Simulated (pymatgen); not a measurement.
# CsCrCl₃: X-ray and neutron lines compared

CsCrCl₃, monoclinic, space group C2/m (No. 12), with a = 12.649 Å, b = 7.255 Å, c = 6.260 Å and β = 91.7° (computed by DFT). The two patterns below are simulations from the same structure, for Cu Kα₁ radiation (1.5406 Å) and neutrons of 1.225 Å (without magnetic scattering). The axis Q = 4π sin θ/λ doesn’t depend on the wavelength, so lines of the same planes stand at the same place.

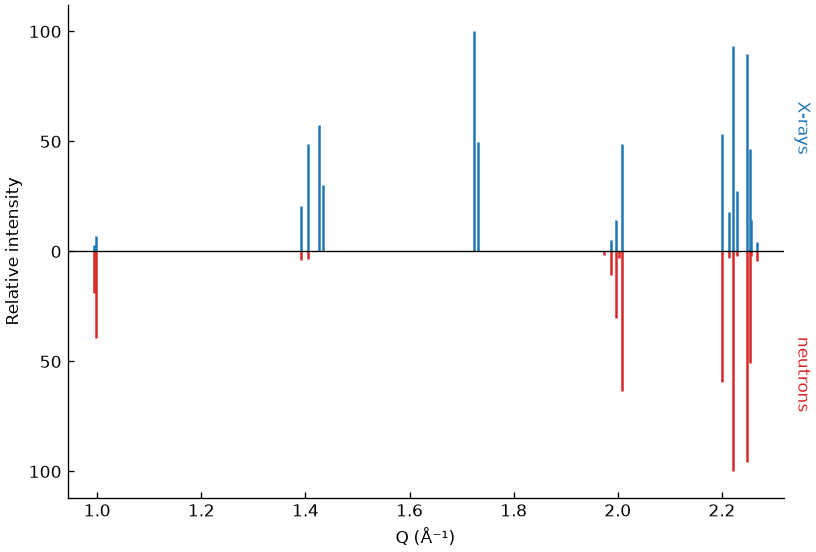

In the range that both cover, (310) (d = 3.644 Å) is the strongest line with X-rays and (221̄) (d = 2.828 Å) with neutrons. (110) goes from 7 % with X-rays to 39 % with neutrons. (111̄) goes from 49 % with X-rays to 3 % with neutrons. X-rays scatter from electrons, so Cs with 55 of them outweighs Cl with 17, and the atoms' scattering falls off towards high Q. Neutrons scatter from nuclei, without such a fall-off, and with scattering lengths that have nothing to do with the number of electrons: 5.4 fm for Cs, 3.6 fm for Cr and 9.6 fm for Cl. The X-ray pattern was computed with a B factor of 0.4 Å², the neutron pattern with B factors of 0.7 to 1.0 Å². Both patterns are scaled to their strongest line in the range shown; lines under about 1 % are missing. The structure is taken as given: this run doesn't tell whether it is the form that the compound takes at room conditions.

Wall times of the underlying runs (pymatgen, CsCrCl3), all on 1 thread of Arm Neoverse N1, shared host:

| run | wall time |
| --- | --- |
| X-ray powder pattern | 2.9 s |
| neutron powder pattern | 5.3 s |
